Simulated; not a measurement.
# C6H12S: single points with varied inputs

How do the results and run time of C6H12S respond when the settings are drawn wide?

Method: the settings change from run to run; program: unnamed code, Gaussian basis.

**1. The geometry**

The structure was relaxed beforehand with PBE0-D4 in a triple-zeta def2 set.

SMILES `C1CCCSCC1`, 19 atoms, charge 0, spin multiplicity 1.

Atoms are counted from 1 here; the program's logs count them from 0.

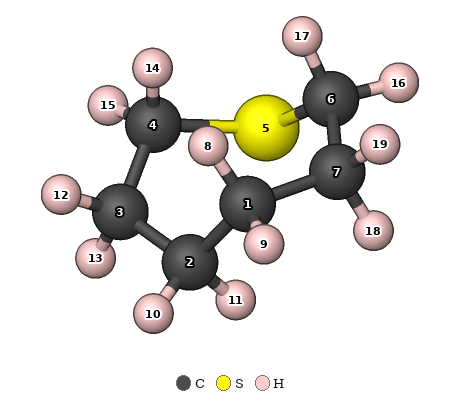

The structure; carbon dark grey, sulfur yellow, hydrogen pink; atoms are numbered from 1 in the order of the file.

Coordinates:

| atom | x (Å) | y (Å) | z (Å) |
| --- | --- | --- | --- |
| C1 | 0.05279 | -0.11929 | -1.35872 |
| C2 | -0.71551 | -1.15060 | -0.52951 |
| C3 | -0.04265 | -1.61836 | 0.75653 |
| C4 | 0.58565 | -0.52627 | 1.61317 |
| S5 | -0.36842 | 0.99753 | 1.77669 |
| C6 | 0.20911 | 1.86059 | 0.29844 |
| C7 | -0.28960 | 1.33214 | -1.03447 |
| H8 | 1.13412 | -0.28138 | -1.26751 |
| H9 | -0.18042 | -0.27891 | -2.41559 |
| H10 | -0.90890 | -2.03720 | -1.14102 |
| H11 | -1.69680 | -0.73325 | -0.28429 |
| H12 | 0.74730 | -2.34079 | 0.51659 |
| H13 | -0.78204 | -2.16263 | 1.35193 |
| H14 | 1.56719 | -0.23878 | 1.22566 |
| H15 | 0.75010 | -0.89386 | 2.62859 |
| H16 | -0.11530 | 2.89584 | 0.43225 |
| H17 | 1.30398 | 1.86425 | 0.32834 |
| H18 | -1.37732 | 1.45238 | -1.08000 |
| H19 | 0.12673 | 1.97855 | -1.81709 |

**2. wPBEh/def2-TZVP**

Set apart from the defaults: unrestricted orbitals, high accuracy.

The input, in.yaml:

```yaml
crystal:
  periodic: [false, false, false]
  atoms:
    - {symbol: C, position_ang: [0.052790, -0.119287, -1.358718]}
    - {symbol: C, position_ang: [-0.715508, -1.150597, -0.529506]}
    - {symbol: C, position_ang: [-0.042655, -1.618360, 0.756532]}
    - {symbol: C, position_ang: [0.585649, -0.526273, 1.613173]}
    - {symbol: S, position_ang: [-0.368423, 0.997532, 1.776691]}
    - {symbol: C, position_ang: [0.209111, 1.860594, 0.298437]}
    - {symbol: C, position_ang: [-0.289602, 1.332142, -1.034470]}
    - {symbol: H, position_ang: [1.134118, -0.281384, -1.267512]}
    - {symbol: H, position_ang: [-0.180422, -0.278913, -2.415590]}
    - {symbol: H, position_ang: [-0.908897, -2.037201, -1.141024]}
    - {symbol: H, position_ang: [-1.696797, -0.733249, -0.284291]}
    - {symbol: H, position_ang: [0.747303, -2.340793, 0.516593]}
    - {symbol: H, position_ang: [-0.782042, -2.162627, 1.351934]}
    - {symbol: H, position_ang: [1.567193, -0.238780, 1.225656]}
    - {symbol: H, position_ang: [0.750096, -0.893858, 2.628591]}
    - {symbol: H, position_ang: [-0.115299, 2.895840, 0.432248]}
    - {symbol: H, position_ang: [1.303979, 1.864253, 0.328343]}
    - {symbol: H, position_ang: [-1.377316, 1.452379, -1.079996]}
    - {symbol: H, position_ang: [0.126732, 1.978554, -1.817089]}
basis:
  gaussian: {orbitals: def2-TZVP}
magnetization: {spin_polarized: true, initial_magnetization: 0}
hamiltonian: {xc: {name: wPBEh}}
accuracy: high
```

Launch:

```sh
$ dft run in.yaml --threads 2 --pin off --events-out ev --progress --plain --max-ram 32768MiB --backend cuda --devices 0, --max-vram 18GiB
```

Output:

```text
Functional definition: wPBEh
  name "wPBEh"
  cite "Heyd, Scuseria & Ernzerhof, J. Chem. Phys. 118, 8207 (2003) doi:10.1063/1.1564060"
  cite "Krukau, Vydrov, Izmaylov & Scuseria, J. Chem. Phys. 125, 224106 (2006) doi:10.1063/1.2404663"
  cite "Heyd & Scuseria, J. Chem. Phys. 120, 7274 (2004) doi:10.1063/1.1668634"
  cite "Ernzerhof & Perdew, J. Chem. Phys. 109, 3313 (1998) doi:10.1063/1.476928"
  cite "Perdew, Burke & Ernzerhof, Phys. Rev. Lett. 77, 3865 (1996) doi:10.1103/PhysRevLett.77.3865"
  parent pbe
  parameter a = 0.25
  parameter omega = 0.11/bohr
  exchange = wpbe_x - a*pbe_x_sr(omega) + a*exact_x_sr(omega)
  correlation = pbe_c
5657 factors; integrals over basis functions are off by at most 3.3e-8 eV
132 factors; integrals over basis functions are off by at most 2.2e-9 eV
mean field evaluation 1: about -17228.9535 eV, gradient 5.9e1 eV
mean field evaluation 2: about -17206.8132 eV, gradient 8.8e1 eV
mean field evaluation 4: about -17245.4395 eV, gradient 2.7e0 eV
mean field evaluation 8: about -17245.5574 eV, gradient 1.7e-1 eV
mean field evaluation 16: about -17245.5575 eV, gradient 1.2e-4 eV
mean field -17245.55753396 eV, -633.7625499141 hartree, gradient 3.8e-8 eV, S^2 0.000000; 0 other end points of the search recorded, 0 dependent functions left out
reference -17245.55753839 eV, -633.7625500772 hartree; 32, 32 occupied and 263, 263 virtual orbitals, 5657 factors
Total energy: -17245.55753839 eV, -633.7625500772 hartree
```

Wall time 17 s (1 × H100 (card shared with other runs) with 2 threads of AMD EPYC 7R13, shared host); peak host memory 1.5 GiB.

⟨S²⟩ 0.000.

**3. B97M-V/cc-pVDZ**

in.yaml: that of step 2 with these lines changed.

```diff
@@ -23,5 +23,4 @@
 basis:
-  gaussian: {orbitals: def2-TZVP}
-magnetization: {spin_polarized: true, initial_magnetization: 0}
-hamiltonian: {xc: {name: wPBEh}}
-accuracy: high
+  gaussian: {orbitals: cc-pVDZ}
+hamiltonian: {xc: {name: B97M-V}}
+output: {forces: true}
```

Launch:

```sh
$ dft run in.yaml --threads 2 --pin off --events-out ev --progress --plain --max-ram 32768MiB --backend cpu
```

Output:

```text
Functional definition: B97M-V
  name "B97M-V"
  cite "Mardirossian & Head-Gordon, J. Chem. Phys. 142, 074111 (2015) doi:10.1063/1.4907719"
  cite "Becke, J. Chem. Phys. 107, 8554 (1997) doi:10.1063/1.475007"
  cite "Vydrov & Van Voorhis, J. Chem. Phys. 133, 244103 (2010) doi:10.1063/1.3521275"
  # Of w^i u^j: cxij and so on, Table III.
  parameter cx00 = 1.000
  parameter cx01 = 1.308
  parameter cx02 = 1.901
  parameter cx10 = 0.416
  parameter cx11 = 3.070
  parameter css00 = 1.000
  parameter css02 = -1.855
  parameter css10 = -5.668
  parameter css32 = -20.497
  parameter css42 = -20.364
  parameter cos00 = 1.000
  parameter cos01 = 1.573
  parameter cos03 = -6.298
  parameter cos10 = 2.535
  parameter cos32 = -6.427
  parameter b = 6.0
  parameter c = 0.01
  gx(w, u) = cx00 + cx01*u + cx02*u^2 + (cx10 + cx11*u)*w
  gss(w, u) = css00 + css02*u^2 + css10*w + (css32*w^3 + css42*w^4)*u^2
  gos(w, u) = cos00 + cos01*u + cos03*u^3 + cos10*w + cos32*w^3*u^2
  exchange = spin_sum(e_x_unif_s*gx(b97_w, b97_u_x))
  correlation = spin_sum(e_c_pw_mod_same_spin*gss(b97_w, b97_u_same))
      + integral(e_c_pw_mod_opposite_spin*gos(b97_w_opposite, b97_u_opposite)) + vv10(b, c)
2027 factors; their error is unknown
mean field evaluation 1: about -17239.3174 eV, gradient 6.9e1 eV
mean field evaluation 2: about -17222.5006 eV, gradient 1.1e2 eV
mean field evaluation 4: about -17251.6202 eV, gradient 2.4e0 eV
mean field evaluation 8: about -17251.6499 eV, gradient 4.6e-2 eV
mean field evaluation 16: about -17251.5709 eV, gradient 4.8e-4 eV
mean field -17251.57087058 eV, -633.9835359593 hartree, gradient 1.2e-5 eV, S^2 0.000000; 0 other end points of the search recorded, 0 dependent functions left out
the calculation of the forces begins
reference -17251.57092899 eV, -633.9835381055 hartree; 32, 32 occupied and 130, 130 virtual orbitals, 2027 factors
Total energy: -17251.57092899 eV, -633.9835381055 hartree
Atom 0 at     0.052790    -0.119287    -1.358718 Å, force    -0.150134     0.049309     0.115212 eV/Å
Atom 1 at    -0.715508    -1.150597    -0.529506 Å, force     0.148330     0.025210     0.037434 eV/Å
Atom 2 at    -0.042655    -1.618360     0.756532 Å, force    -0.029942     0.141905    -0.055586 eV/Å
Atom 3 at     0.585649    -0.526273     1.613173 Å, force    -0.014333    -0.179619    -0.092336 eV/Å
Atom 4 at    -0.368423     0.997532     1.776691 Å, force    -0.275838     0.120836     0.278010 eV/Å
Atom 5 at     0.209111     1.860594     0.298437 Å, force    -0.041526    -0.012908    -0.201805 eV/Å
Atom 6 at    -0.289602     1.332142    -1.034470 Å, force     0.106530    -0.092028     0.078811 eV/Å
Atom 7 at     1.134118    -0.281384    -1.267512 Å, force     0.174285    -0.030176     0.003113 eV/Å
Atom 8 at    -0.180422    -0.278913    -2.415590 Å, force    -0.010941    -0.017233    -0.128775 eV/Å
Atom 9 at    -0.908897    -2.037201    -1.141024 Å, force    -0.035430    -0.105782    -0.065873 eV/Å
Atom 10 at    -1.696797    -0.733249    -0.284291 Å, force    -0.147448     0.056977     0.012789 eV/Å
Atom 11 at     0.747303    -2.340793     0.516593 Å, force     0.107248    -0.107189    -0.013284 eV/Å
Atom 12 at    -0.782042    -2.162627     1.351934 Å, force    -0.090609    -0.090645     0.070509 eV/Å
Atom 13 at     1.567193    -0.238780     1.225656 Å, force     0.165942     0.047421    -0.055736 eV/Å
Atom 14 at     0.750096    -0.893858     2.628591 Å, force     0.046204    -0.046779     0.116223 eV/Å
Atom 15 at    -0.115299     2.895840     0.432248 Å, force    -0.016328     0.125618     0.015352 eV/Å
Atom 16 at     1.303979     1.864253     0.328343 Å, force     0.181528     0.009109    -0.004122 eV/Å
Atom 17 at    -1.377316     1.452379    -1.079996 Å, force    -0.158481     0.019253    -0.015396 eV/Å
Atom 18 at     0.126732     1.978554    -1.817089 Å, force     0.040942     0.086720    -0.094540 eV/Å
Dipole moment:     0.177922    -0.108109    -0.264714 e Å
```

Run time: 15 s. Hardware: 2 threads of AMD EPYC 7R13, shared host; peak memory 0.4 GiB.

Largest force 0.410 eV/Å, dipole 1.62 D.

**4. r2SCANh/STO-3G**

Options: coordinates scaled by 0.96, a grid of angular degree 11.

The input, in.yaml:

```yaml
crystal:
  periodic: [false, false, false]
  atoms:
    - {symbol: C, position_ang: [0.050678, -0.114516, -1.304369]}
    - {symbol: C, position_ang: [-0.686887, -1.104573, -0.508326]}
    - {symbol: C, position_ang: [-0.040949, -1.553626, 0.726271]}
    - {symbol: C, position_ang: [0.562223, -0.505222, 1.548646]}
    - {symbol: S, position_ang: [-0.353686, 0.957631, 1.705624]}
    - {symbol: C, position_ang: [0.200746, 1.786170, 0.286499]}
    - {symbol: C, position_ang: [-0.278018, 1.278856, -0.993092]}
    - {symbol: H, position_ang: [1.088754, -0.270129, -1.216811]}
    - {symbol: H, position_ang: [-0.173205, -0.267757, -2.318967]}
    - {symbol: H, position_ang: [-0.872541, -1.955713, -1.095383]}
    - {symbol: H, position_ang: [-1.628926, -0.703919, -0.272919]}
    - {symbol: H, position_ang: [0.717410, -2.247161, 0.495929]}
    - {symbol: H, position_ang: [-0.750760, -2.076122, 1.297857]}
    - {symbol: H, position_ang: [1.504505, -0.229229, 1.176629]}
    - {symbol: H, position_ang: [0.720092, -0.858104, 2.523447]}
    - {symbol: H, position_ang: [-0.110687, 2.780006, 0.414958]}
    - {symbol: H, position_ang: [1.251820, 1.789683, 0.315210]}
    - {symbol: H, position_ang: [-1.322224, 1.394284, -1.036796]}
    - {symbol: H, position_ang: [0.121663, 1.899412, -1.744405]}
basis:
  gaussian: {orbitals: STO-3G, final_grid: {core_spheres: 5, valence_spheres: 4, degree: 11}}
hamiltonian: {xc: {name: r2SCANh}}
output: {forces: true}
```

Same command.

Output (excerpt; [...] marks lines left out):

```text
Functional definition: r2SCANh
  name "r2SCANh"
  cite "Bursch, Neugebauer, Ehlert & Grimme, J. Chem. Phys. 156, 134105 (2022) doi:10.1063/5.0086040"
  cite "Furness, Kaplan, Ning, Perdew & Sun, J. Phys. Chem. Lett. 11, 8208 (2020) doi:10.1021/acs.jpclett.0c02405"
  cite "Furness, Kaplan, Ning, Perdew & Sun, J. Phys. Chem. Lett. 11, 9248 (2020) doi:10.1021/acs.jpclett.0c03077"
  parent r2scan
[...]
707 factors; integrals over basis functions are off by at most 4.3e-5 eV
[...]
mean field -17052.42776365 eV, -626.6651617634 hartree, gradient 1.5e-5 eV, S^2 0.000000; 0 other end points of the search recorded, 0 dependent functions left out
[...]
reference -17052.42777983 eV, -626.6651623582 hartree; 32, 32 occupied and 19, 19 virtual orbitals, 707 factors
Total energy: -17052.42777983 eV, -626.6651623582 hartree
[...]
Atom 9 at    -0.872541    -1.955713    -1.095383 Å, force    -0.399757    -1.849489    -1.334559 eV/Å
Atom 10 at    -1.628926    -0.703919    -0.272919 Å, force    -2.032152     0.740421     0.637390 eV/Å
Atom 11 at     0.717410    -2.247161     0.495929 Å, force     1.450759    -1.468155    -0.620722 eV/Å
Atom 12 at    -0.750760    -2.076122     1.297857 Å, force    -1.650921    -1.198594     1.264815 eV/Å
Atom 13 at     1.504505    -0.229229     1.176629 Å, force     2.101915     0.253986    -0.813918 eV/Å
Atom 14 at     0.720092    -0.858104     2.523447 Å, force     0.321172    -0.945708     2.016692 eV/Å
Atom 15 at    -0.110687     2.780006     0.414958 Å, force    -0.544674     2.171015     0.070419 eV/Å
Atom 16 at     1.251820     1.789683     0.315210 Å, force     2.282145     0.141003    -0.320085 eV/Å
Atom 17 at    -1.322224     1.394284    -1.036796 Å, force    -2.242807     0.257262    -0.140840 eV/Å
Atom 18 at     0.121663     1.899412    -1.744405 Å, force     0.820098     1.318435    -1.595461 eV/Å
Dipole moment:     0.120659    -0.060263    -0.159386 e Å
```

It took 1.5 s on 2 threads of AMD EPYC 7R13, shared host.

Largest force 4.437 eV/Å, dipole 1.00 D.

**5. BHLYP/x2c-TZVPPall**

The input, in.yaml:

```yaml
crystal:
  periodic: [false, false, false]
  atoms:
    - {symbol: C, position_ang: [0.052790, -0.119287, -1.358718]}
    - {symbol: C, position_ang: [-0.715508, -1.150597, -0.529506]}
    - {symbol: C, position_ang: [-0.042655, -1.618360, 0.756532]}
    - {symbol: C, position_ang: [0.585649, -0.526273, 1.613173]}
    - {symbol: S, position_ang: [-0.368423, 0.997532, 1.776691]}
    - {symbol: C, position_ang: [0.209111, 1.860594, 0.298437]}
    - {symbol: C, position_ang: [-0.289602, 1.332142, -1.034470]}
    - {symbol: H, position_ang: [1.134118, -0.281384, -1.267512]}
    - {symbol: H, position_ang: [-0.180422, -0.278913, -2.415590]}
    - {symbol: H, position_ang: [-0.908897, -2.037201, -1.141024]}
    - {symbol: H, position_ang: [-1.696797, -0.733249, -0.284291]}
    - {symbol: H, position_ang: [0.747303, -2.340793, 0.516593]}
    - {symbol: H, position_ang: [-0.782042, -2.162627, 1.351934]}
    - {symbol: H, position_ang: [1.567193, -0.238780, 1.225656]}
    - {symbol: H, position_ang: [0.750096, -0.893858, 2.628591]}
    - {symbol: H, position_ang: [-0.115299, 2.895840, 0.432248]}
    - {symbol: H, position_ang: [1.303979, 1.864253, 0.328343]}
    - {symbol: H, position_ang: [-1.377316, 1.452379, -1.079996]}
    - {symbol: H, position_ang: [0.126732, 1.978554, -1.817089]}
basis:
  gaussian: {orbitals: x2c-TZVPPall}
hamiltonian: {xc: {name: BHLYP}}
output: {forces: true}
```

Launch:

```sh
$ dft run in.yaml --threads 2 --pin off --events-out ev --progress --plain --max-ram 32768MiB --backend cuda --devices 0, --max-vram 18GiB
```

Output (excerpt; [...] marks lines left out):

```text
Functional definition: BHLYP
  name "BHLYP"
  cite "Becke, J. Chem. Phys. 98, 1372 (1993) doi:10.1063/1.464304"
  cite "Becke, Phys. Rev. A 38, 3098 (1988) doi:10.1103/PhysRevA.38.3098"
  cite "Lee, Yang & Parr, Phys. Rev. B 37, 785 (1988) doi:10.1103/PhysRevB.37.785"
[...]
2356 factors; their error is unknown
[...]
mean field -17284.06503605 eV, -635.1776745149 hartree, gradient 2.3e-5 eV, S^2 0.000000; 0 other end points of the search recorded, 0 dependent functions left out
[...]
reference -17284.06525817 eV, -635.1776826774 hartree; 32, 32 occupied and 364, 364 virtual orbitals, 2356 factors
Total energy: -17284.06525817 eV, -635.1776826774 hartree
Relativity: scalar
Atom 0 at     0.052790    -0.119287    -1.358718 Å, force     0.186643    -0.072288    -0.259708 eV/Å
Atom 1 at    -0.715508    -1.150597    -0.529506 Å, force    -0.303932    -0.136377    -0.092221 eV/Å
[...]
Atom 9 at    -0.908897    -2.037201    -1.141024 Å, force     0.063158     0.258454     0.174303 eV/Å
Atom 10 at    -1.696797    -0.733249    -0.284291 Å, force     0.296208    -0.149505    -0.087889 eV/Å
Atom 11 at     0.747303    -2.340793     0.516593 Å, force    -0.233244     0.204105     0.065905 eV/Å
Atom 12 at    -0.782042    -2.162627     1.351934 Å, force     0.215997     0.159562    -0.172771 eV/Å
Atom 13 at     1.567193    -0.238780     1.225656 Å, force    -0.312024    -0.116060     0.131116 eV/Å
Atom 14 at     0.750096    -0.893858     2.628591 Å, force    -0.052556     0.095461    -0.320176 eV/Å
Atom 15 at    -0.115299     2.895840     0.432248 Å, force     0.101109    -0.315778    -0.059901 eV/Å
Atom 16 at     1.303979     1.864253     0.328343 Å, force    -0.348391     0.010677    -0.024831 eV/Å
Atom 17 at    -1.377316     1.452379    -1.079996 Å, force     0.323691    -0.027938     0.005326 eV/Å
Atom 18 at     0.126732     1.978554    -1.817089 Å, force    -0.120095    -0.194521     0.225483 eV/Å
Dipole moment:     0.187148    -0.115570    -0.278183 e Å
```

Wall time 5.5 s (1 × H100 (card shared with other runs) with 2 threads of AMD EPYC 7R13, shared host); peak host memory 1 GiB.

Largest force 0.392 eV/Å, dipole 1.70 D.

**6. SVWN5/ANO-RCC-VTZP**

This run has relativity set to scalar.

in.yaml: that of step 5 with these lines changed.

```diff
@@ -23,4 +23,4 @@
 basis:
-  gaussian: {orbitals: x2c-TZVPPall}
-hamiltonian: {xc: {name: BHLYP}}
+  gaussian: {orbitals: ANO-RCC-VTZP}
+hamiltonian: {xc: {name: SVWN5}, pseudopotentials: {relativity: scalar}}
 output: {forces: true}
```

Same command.

Output (excerpt; [...] marks lines left out):

```text
Functional definition: SVWN5
  name "SVWN5"
  cite "Dirac, Proc. Camb. Phil. Soc. 26, 376 (1930) doi:10.1017/S0305004100016108"
  cite "Slater, Phys. Rev. 81, 385 (1951) doi:10.1103/PhysRev.81.385"
  cite "Vosko, Wilk & Nusair, Can. J. Phys. 58, 1200 (1980) doi:10.1139/p80-159"
[...]
2306 factors; their error is unknown
[...]
mean field -17190.99642887 eV, -631.7574662850 hartree, gradient 2.0e-5 eV, S^2 0.000000; 0 other end points of the search recorded, 0 dependent functions left out
[...]
reference -17190.99650918 eV, -631.7574692366 hartree; 32, 32 occupied and 350, 350 virtual orbitals, 2306 factors
Total energy: -17190.99650918 eV, -631.7574692366 hartree
Relativity: scalar
Atom 0 at     0.052790    -0.119287    -1.358718 Å, force    -0.386412     0.143617     0.431835 eV/Å
Atom 1 at    -0.715508    -1.150597    -0.529506 Å, force     0.535778     0.200045     0.146576 eV/Å
[...]
Atom 9 at    -0.908897    -2.037201    -1.141024 Å, force    -0.052647    -0.218832    -0.144520 eV/Å
Atom 10 at    -1.696797    -0.733249    -0.284291 Å, force    -0.260806     0.158960     0.082077 eV/Å
Atom 11 at     0.747303    -2.340793     0.516593 Å, force     0.203250    -0.172725    -0.063325 eV/Å
Atom 12 at    -0.782042    -2.162627     1.351934 Å, force    -0.186602    -0.134224     0.149843 eV/Å
Atom 13 at     1.567193    -0.238780     1.225656 Å, force     0.276919     0.127396    -0.139851 eV/Å
Atom 14 at     0.750096    -0.893858     2.628591 Å, force     0.039359    -0.082045     0.273326 eV/Å
Atom 15 at    -0.115299     2.895840     0.432248 Å, force    -0.089593     0.268175     0.053706 eV/Å
Atom 16 at     1.303979     1.864253     0.328343 Å, force     0.316822    -0.034879     0.027314 eV/Å
Atom 17 at    -1.377316     1.452379    -1.079996 Å, force    -0.294713     0.010600     0.003743 eV/Å
Atom 18 at     0.126732     1.978554    -1.817089 Å, force     0.102468     0.166947    -0.191675 eV/Å
Dipole moment:     0.189788    -0.125116    -0.299627 e Å
```

It took 11 s on 1 × H100 (card shared with other runs) with 2 threads of AMD EPYC 7R13, shared host; peak host memory 1.2 GiB.

Largest force 0.597 eV/Å, dipole 1.81 D.

**7. HSE06/cc-pVTZ-DK**

This run has D3(BJ) with three-body dispersion.

in.yaml: that of step 6 with these lines changed.

```diff
@@ -23,4 +23,4 @@
 basis:
-  gaussian: {orbitals: ANO-RCC-VTZP}
-hamiltonian: {xc: {name: SVWN5}, pseudopotentials: {relativity: scalar}}
+  gaussian: {orbitals: cc-pVTZ-DK}
+hamiltonian: {xc: {name: HSE06}, dispersion: d3bjatm}
 output: {forces: true}
```

The command is unchanged.

Output (excerpt; [...] marks lines left out):

```text
Functional definition: HSE06
  name "HSE06"
  cite "Heyd, Scuseria & Ernzerhof, J. Chem. Phys. 118, 8207 (2003) doi:10.1063/1.1564060"
  cite "Krukau, Vydrov, Izmaylov & Scuseria, J. Chem. Phys. 125, 224106 (2006) doi:10.1063/1.2404663"
  cite "Heyd & Scuseria, J. Chem. Phys. 120, 7274 (2004) doi:10.1063/1.1668634"
  cite "Ernzerhof & Perdew, J. Chem. Phys. 109, 3313 (1998) doi:10.1063/1.476928"
  cite "Perdew, Burke & Ernzerhof, Phys. Rev. Lett. 77, 3865 (1996) doi:10.1103/PhysRevLett.77.3865"
  parent pbe
[...]
  # The whole range is PBE's own exchange, as in plane waves. The composition of these papers is wPBEh.
[...]
2050 factors; their error is unknown
140 factors; integrals over basis functions are off by at most 2.3e-7 eV
[...]
Atom 9 at    -0.908897    -2.037201    -1.141024 Å, force     0.004006     0.018934     0.012272 eV/Å
Atom 10 at    -1.696797    -0.733249    -0.284291 Å, force     0.021883    -0.009085    -0.005164 eV/Å
Atom 11 at     0.747303    -2.340793     0.516593 Å, force    -0.015882     0.014252     0.004932 eV/Å
Atom 12 at    -0.782042    -2.162627     1.351934 Å, force     0.017059     0.011274    -0.012564 eV/Å
Atom 13 at     1.567193    -0.238780     1.225656 Å, force    -0.023683    -0.006027     0.007860 eV/Å
Atom 14 at     0.750096    -0.893858     2.628591 Å, force    -0.006121     0.010670    -0.024811 eV/Å
Atom 15 at    -0.115299     2.895840     0.432248 Å, force     0.008104    -0.027442    -0.001669 eV/Å
Atom 16 at     1.303979     1.864253     0.328343 Å, force    -0.024906    -0.001481    -0.000047 eV/Å
Atom 17 at    -1.377316     1.452379    -1.079996 Å, force     0.023441    -0.002783     0.000565 eV/Å
Atom 18 at     0.126732     1.978554    -1.817089 Å, force    -0.008982    -0.012204     0.015890 eV/Å
Dipole moment:     0.189362    -0.117956    -0.284541 e Å
```

It took 7.5 s on 1 × H100 (card shared with other runs) with 2 threads of AMD EPYC 7R13, shared host; peak host memory 1.1 GiB.

Largest force 0.176 eV/Å, dipole 1.74 D.

[end of part 1 of 2]
